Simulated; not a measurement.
# CuTe (Pmmn): one cell, many starting occupations, part 3 of 4

DFT+U has many self-consistent solutions. How far apart do the states of CuTe (Pmmn) lie when only the starting occupations change? Cell and atoms stay fixed.

DFT PBE+U (U_eff = 4 eV on Cu d, around-mean-field double counting), plane waves, PAW. Earlier steps stand in the parts before.

### 4 Random orbitals: single harmonics, first filling

Input file input.yaml:

```yaml
crystal:
  lattice:
    - [3.09999976, 0.0, 6.85999947]
    - [0.0, 4.01999969, 0.0]
    - [0.0, 0.0, 13.71999894]
  atoms:
    - { symbol: Cu, position: [0.0, 0.5, 0.2245], spin: 1.0 }
    - { symbol: Cu, position: [0.5, 0.0, 0.0255], spin: 1.0 }
    - { symbol: Te, position: [0.0, 0.0, 0.1115] }
    - { symbol: Te, position: [0.5, 0.5, 0.1385] }
    - { symbol: Cu, position: [0.0, 0.5, 0.7245], spin: -1.0 }
    - { symbol: Cu, position: [0.5, 0.0, 0.5255], spin: -1.0 }
    - { symbol: Te, position: [0.0, 0.0, 0.6115] }
    - { symbol: Te, position: [0.5, 0.5, 0.6385] }
basis:
  ecutwfc: 420
  ecutrho_ratio: 4
kpoints:
  mp_grid: { grid: [6, 5, 6] }
hamiltonian:
  xc: pbe
  hubbard:
    sites:
      - { site: 0, l: d, u_eff: 4.0, starting_ns: [{ spin: up, occupation_matrix: s0up }, { spin: down, occupation_matrix: s0down }] }
      - { site: 1, l: d, u_eff: 4.0, starting_ns: [{ spin: up, occupation_matrix: s1up }, { spin: down, occupation_matrix: s1down }] }
      - { site: 4, l: d, u_eff: 4.0, starting_ns: [{ spin: up, occupation_matrix: s4up }, { spin: down, occupation_matrix: s4down }] }
      - { site: 5, l: d, u_eff: 4.0, starting_ns: [{ spin: up, occupation_matrix: s5up }, { spin: down, occupation_matrix: s5down }] }
    double_counting: amf
    occupation_matrices:
      s0up:
        matrix:
          - [0.97, 0.0, 0.0, 0.0, 0.0]
          - [0.0, 0.97, 0.0, 0.0, 0.0]
          - [0.0, 0.0, 0.97, 0.0, 0.0]
          - [0.0, 0.0, 0.0, 0.97, 0.0]
          - [0.0, 0.0, 0.0, 0.0, 0.97]
      s0down:
        matrix:
          - [0.97, 0.0, 0.0, 0.0, 0.0]
          - [0.0, 0.02, 0.0, 0.0, 0.0]
          - [0.0, 0.0, 0.97, 0.0, 0.0]
          - [0.0, 0.0, 0.0, 0.97, 0.0]
          - [0.0, 0.0, 0.0, 0.0, 0.97]
      s1up:
        matrix:
          - [0.97, 0.0, 0.0, 0.0, 0.0]
          - [0.0, 0.97, 0.0, 0.0, 0.0]
          - [0.0, 0.0, 0.97, 0.0, 0.0]
          - [0.0, 0.0, 0.0, 0.97, 0.0]
          - [0.0, 0.0, 0.0, 0.0, 0.97]
      s1down:
        matrix:
          - [0.97, 0.0, 0.0, 0.0, 0.0]
          - [0.0, 0.02, 0.0, 0.0, 0.0]
          - [0.0, 0.0, 0.97, 0.0, 0.0]
          - [0.0, 0.0, 0.0, 0.97, 0.0]
          - [0.0, 0.0, 0.0, 0.0, 0.97]
      s4up:
        matrix:
          - [0.97, 0.0, 0.0, 0.0, 0.0]
          - [0.0, 0.02, 0.0, 0.0, 0.0]
          - [0.0, 0.0, 0.97, 0.0, 0.0]
          - [0.0, 0.0, 0.0, 0.97, 0.0]
          - [0.0, 0.0, 0.0, 0.0, 0.97]
      s4down:
        matrix:
          - [0.97, 0.0, 0.0, 0.0, 0.0]
          - [0.0, 0.97, 0.0, 0.0, 0.0]
          - [0.0, 0.0, 0.97, 0.0, 0.0]
          - [0.0, 0.0, 0.0, 0.97, 0.0]
          - [0.0, 0.0, 0.0, 0.0, 0.97]
      s5up:
        matrix:
          - [0.97, 0.0, 0.0, 0.0, 0.0]
          - [0.0, 0.02, 0.0, 0.0, 0.0]
          - [0.0, 0.0, 0.97, 0.0, 0.0]
          - [0.0, 0.0, 0.0, 0.97, 0.0]
          - [0.0, 0.0, 0.0, 0.0, 0.97]
      s5down:
        matrix:
          - [0.97, 0.0, 0.0, 0.0, 0.0]
          - [0.0, 0.97, 0.0, 0.0, 0.0]
          - [0.0, 0.0, 0.97, 0.0, 0.0]
          - [0.0, 0.0, 0.0, 0.97, 0.0]
          - [0.0, 0.0, 0.0, 0.0, 0.97]
    ns_hold: until_converged
scf:
  occupations: { method: gaussian, width: 0.05 }
  lower_state_search: "off"
  max_iter: 150
output:
  forces: true
  stress: true
  eigenvalues: true
  populations: true
  hubbard:
    sites:
      - { site: 0, l: d }
      - { site: 1, l: d }
      - { site: 4, l: d }
      - { site: 5, l: d }
  write_density: true
  write_potential: true
  elf: true
  volumetric_format: npy
magnetization:
  spin_polarized: true
```

The typed matrices put 0.97 on the chosen orbitals and 0.02 on the others, and are held until the SCF converges, then released.

Command:

```sh
dft run input.yaml --threads 4 --pin off --max-ram 6144MiB --backend cpu --events-out ev --progress --plain --runs-dir out
```

What it wrote, shortened:

```text
Warning: RAYON_NUM_THREADS=4 ignored (pool sized by the plan → 4); use --threads N
Cu: projections on atomic orbitals take those of the free atom [Ne] 3s2 3p6 3d10 4s1, of charge +0.00 (hamiltonian.pseudopotentials.projection_atoms); the dataset's partial waves leave at most 2.0e-6 of an orbital's norm unspanned inside its sphere
Te: projections on atomic orbitals take those of the free atom [Kr] 4d10 5s2 5p4, of charge +0.00 (hamiltonian.pseudopotentials.projection_atoms); the dataset's partial waves leave at most 7.8e-6 of an orbital's norm unspanned inside its sphere
[...]
Pseudopotentials: kind: paw
Pseudopotential: Cu, paw, valence charge 19, recommended cutoff 420 eV (normal), Cu.paw
[...]
WARN: the starting moments were not kept: the SCF closed with an absolute magnetisation of 1.4e-5 μB, where they sum to 4 μB in size (4 sites). That is at most 0.1 of that sum. Measured as dr2_m measures the in/out step, that magnetisation stands 2.4e-11 eV from none, at or under the [...]
WARN: hamiltonian.hubbard: on 4 of 8 specified blocks the occupation matrix of this SCF's result fails the test of the specified filling. At site 0 ↓ (sites count from 0 in the list of atoms of the cell that this SCF solves) the least filled combination of the orbitals specified full has [...]
  specified occupation → Cu4 d_3D dn: matrix, ‖Δ‖_F = 0.0326, Tr Δ = -0.0415, displaced = 0.0351, d_λ = 0.0326; orbital distance = 0.0000
  Cu5 d_3D: site group C2v (mm2)
  Cu5 d_3D up     Tr n = 4.8915  λ = 0.956 0.979 0.981 0.984 0.991  [yz 1.00 B2(1.00) | 4× z2 0.25 A1(0.50)]
  Cu5 d_3D dn     Tr n = 4.8915  λ = 0.956 0.979 0.981 0.984 0.991  [yz 1.00 B2(1.00) | 4× z2 0.25 A1(0.50)]
  specified occupation → Cu5 d_3D up: matrix, ‖Δ‖_F = 0.9616, Tr Δ = -0.9915, displaced = 0.5101, d_λ = 0.9361; orbital distance = 1.4142
  specified occupation → Cu5 d_3D dn: matrix, ‖Δ‖_F = 0.0326, Tr Δ = -0.0415, displaced = 0.0351, d_λ = 0.0326; orbital distance = 0.0000
  Tr n, λ and their labels are of the run-group-symmetrised matrices; stabiliser: 32 of 32 elements of G0×{1,Θ} (closed), max defect 5.3e-7 at τ = 3.6e-3
```

Wall time 61 s (4 threads of Arm Neoverse V2, shared host); peak memory 1.7 GiB.

Result: no gap, pressure 5.6 GPa, no moment over 0.05 μB in any sphere, largest force component 0.53 eV/Å, 4 symmetry operations imposed. The program reports that the typed filling wasn't kept.

How the shells are filled (orbitals counted by the eigenvalues of the occupation matrices):

```csv
shell,channel,electrons,over 0.8,0.2 to 0.8,under 0.2
Cu 3d (atom 1),up,4.89,5,0,0
Cu 3d (atom 1),down,4.89,5,0,0
```

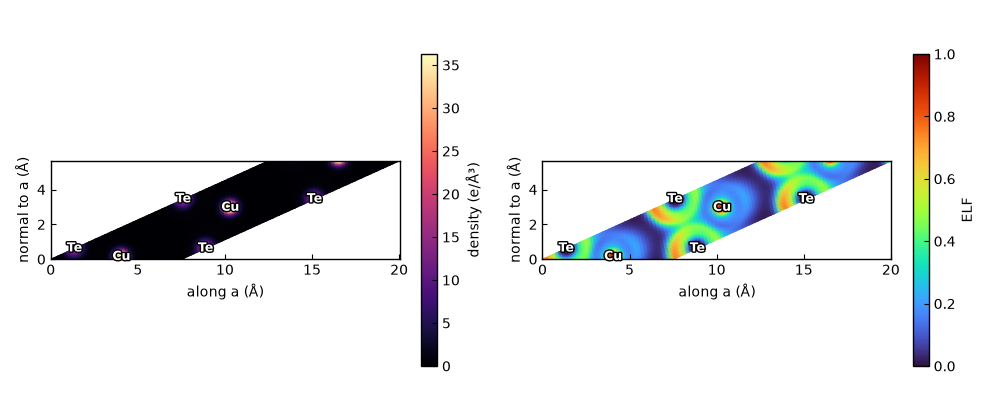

Density (left) and ELF (right) in a lattice plane of the grid's cell (edges 7.53 and 13.72 Å, at 0.000 of the third edge), which holds Cu and Te. Only atoms in the plane are labelled; the density scale stops at 36.29 e/Å³. Both are smooth fields of the valence electrons: close to the nuclei they are not physical.

Outside the cores ELF peaks at 0.76 beside Te, off the lines to its neighbours, 1.3 Å from Te.

### 5 Random orbitals: fully mixed, first filling

Changes to input.yaml since step 4:

```diff
@@ -38,7 +38,7 @@
         matrix:
-          - [0.97, 0.0, 0.0, 0.0, 0.0]
-          - [0.0, 0.02, 0.0, 0.0, 0.0]
-          - [0.0, 0.0, 0.97, 0.0, 0.0]
-          - [0.0, 0.0, 0.0, 0.97, 0.0]
-          - [0.0, 0.0, 0.0, 0.0, 0.97]
+          - [0.65195, -0.37289, 0.14258, 0.12064, -0.16451]
+          - [-0.37289, 0.53282, 0.16716, 0.14144, -0.19287]
+          - [0.14258, 0.16716, 0.90609, -0.05408, 0.07375]
+          - [0.12064, 0.14144, -0.05408, 0.92424, 0.0624]
+          - [-0.16451, -0.19287, 0.07375, 0.0624, 0.88491]
       s1up:
@@ -52,14 +52,14 @@
         matrix:
-          - [0.97, 0.0, 0.0, 0.0, 0.0]
-          - [0.0, 0.02, 0.0, 0.0, 0.0]
-          - [0.0, 0.0, 0.97, 0.0, 0.0]
-          - [0.0, 0.0, 0.0, 0.97, 0.0]
-          - [0.0, 0.0, 0.0, 0.0, 0.97]
+          - [0.65195, -0.37289, 0.14258, 0.12064, -0.16451]
+          - [-0.37289, 0.53282, 0.16716, 0.14144, -0.19287]
+          - [0.14258, 0.16716, 0.90609, -0.05408, 0.07375]
+          - [0.12064, 0.14144, -0.05408, 0.92424, 0.0624]
+          - [-0.16451, -0.19287, 0.07375, 0.0624, 0.88491]
       s4up:
         matrix:
-          - [0.97, 0.0, 0.0, 0.0, 0.0]
-          - [0.0, 0.02, 0.0, 0.0, 0.0]
-          - [0.0, 0.0, 0.97, 0.0, 0.0]
-          - [0.0, 0.0, 0.0, 0.97, 0.0]
-          - [0.0, 0.0, 0.0, 0.0, 0.97]
+          - [0.65195, -0.37289, 0.14258, 0.12064, -0.16451]
+          - [-0.37289, 0.53282, 0.16716, 0.14144, -0.19287]
+          - [0.14258, 0.16716, 0.90609, -0.05408, 0.07375]
+          - [0.12064, 0.14144, -0.05408, 0.92424, 0.0624]
+          - [-0.16451, -0.19287, 0.07375, 0.0624, 0.88491]
       s4down:
@@ -73,7 +73,7 @@
         matrix:
-          - [0.97, 0.0, 0.0, 0.0, 0.0]
-          - [0.0, 0.02, 0.0, 0.0, 0.0]
-          - [0.0, 0.0, 0.97, 0.0, 0.0]
-          - [0.0, 0.0, 0.0, 0.97, 0.0]
-          - [0.0, 0.0, 0.0, 0.0, 0.97]
+          - [0.65195, -0.37289, 0.14258, 0.12064, -0.16451]
+          - [-0.37289, 0.53282, 0.16716, 0.14144, -0.19287]
+          - [0.14258, 0.16716, 0.90609, -0.05408, 0.07375]
+          - [0.12064, 0.14144, -0.05408, 0.92424, 0.0624]
+          - [-0.16451, -0.19287, 0.07375, 0.0624, 0.88491]
       s5down:
```

The typed matrices put 0.97 on the chosen orbitals and 0.02 on the others, and are held until the SCF converges, then released.

Command:

```sh
dft run input.yaml --threads 4 --pin off --max-ram 6144MiB --backend cpu --events-out ev --progress --plain --runs-dir out
```

What it wrote, shortened:

```text
Warning: crystal.symmetry: narrowed to the stabiliser of the occupation matrices — unitary ops 4 → 2, anti-unitary 4 → 2; lowered by the specified shells (site 0, l: d), (site 1, l: d), (site 4, l: d), (site 5, l: d); largest admitted image defect 4.4e-16, smallest excluded 3.9e-1 — at a [...]
Warning: RAYON_NUM_THREADS=4 ignored (pool sized by the plan → 4); use --threads N
Cu: projections on atomic orbitals take those of the free atom [Ne] 3s2 3p6 3d10 4s1, of charge +0.00 (hamiltonian.pseudopotentials.projection_atoms); the dataset's partial waves leave at most 2.0e-6 of an orbital's norm unspanned inside its sphere
Te: projections on atomic orbitals take those of the free atom [Kr] 4d10 5s2 5p4, of charge +0.00 (hamiltonian.pseudopotentials.projection_atoms); the dataset's partial waves leave at most 7.8e-6 of an orbital's norm unspanned inside its sphere
[...]
WARN: the starting moments were not kept: the SCF closed with an absolute magnetisation of 1.1e-5 μB, where they sum to 4 μB in size (4 sites). That is at most 0.1 of that sum. Measured as dr2_m measures the in/out step, that magnetisation stands 1.0e-11 eV from none, at or under the [...]
WARN: hamiltonian.hubbard: on 4 of 8 specified blocks the occupation matrix of this SCF's result fails the test of the specified filling. At site 0 ↓ (sites count from 0 in the list of atoms of the cell that this SCF solves) the least filled combination of the orbitals specified full has [...]
  specified occupation → Cu4 d_3D up: matrix, ‖Δ‖_F = 0.9612, Tr Δ = -0.9915, displaced = 0.5084, d_λ = 0.9361; orbital distance = 1.3658
  specified occupation → Cu4 d_3D dn: matrix, ‖Δ‖_F = 0.0326, Tr Δ = -0.0415, displaced = 0.0351, d_λ = 0.0326; orbital distance = 0.0000
  Cu5 d_3D: site group C2v (mm2)
  Cu5 d_3D up     Tr n = 4.8915  λ = 0.956 0.979 0.981 0.984 0.991  [yz 1.00 B2(1.00) | xy 1.00 A2(1.00) | xz 1.00 B1(1.00) | z2 1.00 A1(1.00) | x2-y2 1.00 A1(1.00)]
  Cu5 d_3D dn     Tr n = 4.8915  λ = 0.956 0.979 0.981 0.984 0.991  [yz 1.00 B2(1.00) | xy 1.00 A2(1.00) | xz 1.00 B1(1.00) | z2 1.00 A1(1.00) | x2-y2 1.00 A1(1.00)]
  specified occupation → Cu5 d_3D up: matrix, ‖Δ‖_F = 0.9612, Tr Δ = -0.9915, displaced = 0.5084, d_λ = 0.9361; orbital distance = 1.3658
  specified occupation → Cu5 d_3D dn: matrix, ‖Δ‖_F = 0.0326, Tr Δ = -0.0415, displaced = 0.0351, d_λ = 0.0326; orbital distance = 0.0000
  Tr n, λ and their labels are of the run-group-symmetrised matrices; stabiliser: 32 of 32 elements of G0×{1,Θ} (closed), max defect 4.7e-7 at τ = 8.7e-5
```

Run time: 85 s. Hardware: 4 threads of Arm Neoverse V2, shared host; peak memory 2.3 GiB.

End state: no gap, pressure 5.6 GPa, no moment over 0.05 μB in any sphere, largest force component 0.53 eV/Å, 2 symmetry operations imposed. The program reports that the typed filling wasn't kept.

How the shells are filled (orbitals counted by the eigenvalues of the occupation matrices):

```csv
shell,channel,electrons,over 0.8,0.2 to 0.8,under 0.2
Cu 3d (atom 1),up,4.89,5,0,0
Cu 3d (atom 1),down,4.89,5,0,0
```

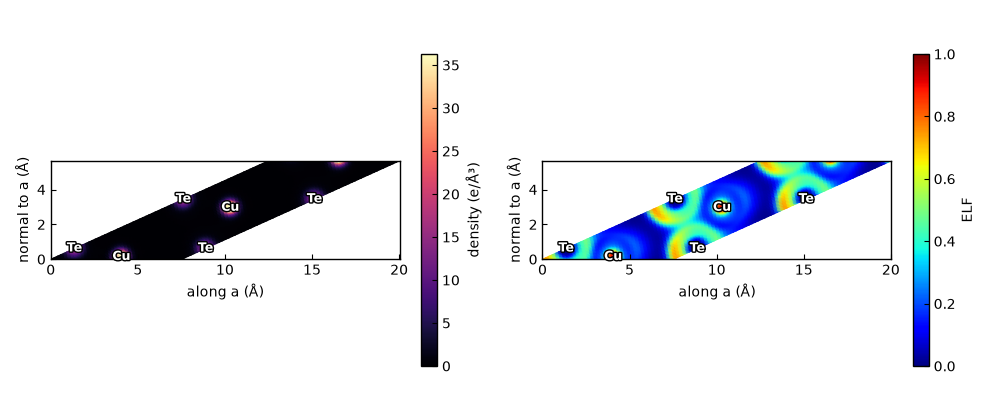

Density (left) and ELF (right) in a lattice plane of the grid's cell (edges 7.53 and 13.72 Å, at 0.000 of the third edge), which holds Cu and Te. Only atoms in the plane are labelled; the density scale stops at 36.29 e/Å³. Both are smooth fields of the valence electrons: close to the nuclei they are not physical.

Maxima of ELF outside the ion cores: 0.76 beside Te, off the lines to its neighbours, 1.3 Å from Te.

[end of part 3 of 4]
